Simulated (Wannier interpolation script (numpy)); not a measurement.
# Anomalous Hall conductivity of Ni from two sets of Wannier functions

Nickel (Ni) (space group Fm3̄m, No. 225), with a = 3.524 Å. One run (PBE with spin–orbit coupling in the unnamed code) was turned into two sets of Wannier functions: one by projecting on atomic orbitals, one whose spread was then minimised. The physics shouldn't depend on this choice, so the difference hints at the error of the interpolation and of the sums, which run over 126 × 126 × 126 and 84 × 84 × 84 points. Counted along the magnetisation, which points along a face diagonal of the cube, with Fermi occupations at 300 K.

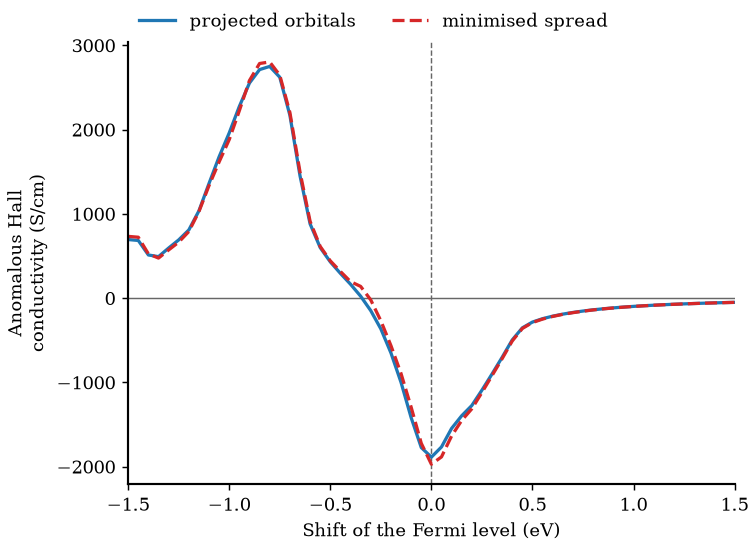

At the Fermi level the anomalous Hall conductivity is −1890 with the projected orbitals and −1970 S/cm with the minimised spread. Over the range shown the curves lie at most 127 S/cm apart, at −0.30 eV, or 5 % of the largest value. This is the intrinsic part alone; skew scattering and side jump are left out.

Unless a measurement is named, the values are calculated.

What the underlying runs cost (Wannier interpolation script, PBE, spin-orbit, Ni, 1 atom, k-mesh 7×7×7, cutoff 1070 eV), all on 4 threads of Arm Neoverse N1, shared host:

| run | wall time |
| --- | --- |
| sums over meshes up to 126×126×126 | 3.1 min |
| sums over meshes up to 42×42×42 | 24 s |

Each time is that of one step. Some steps read the files of earlier runs, which need not all be listed here.
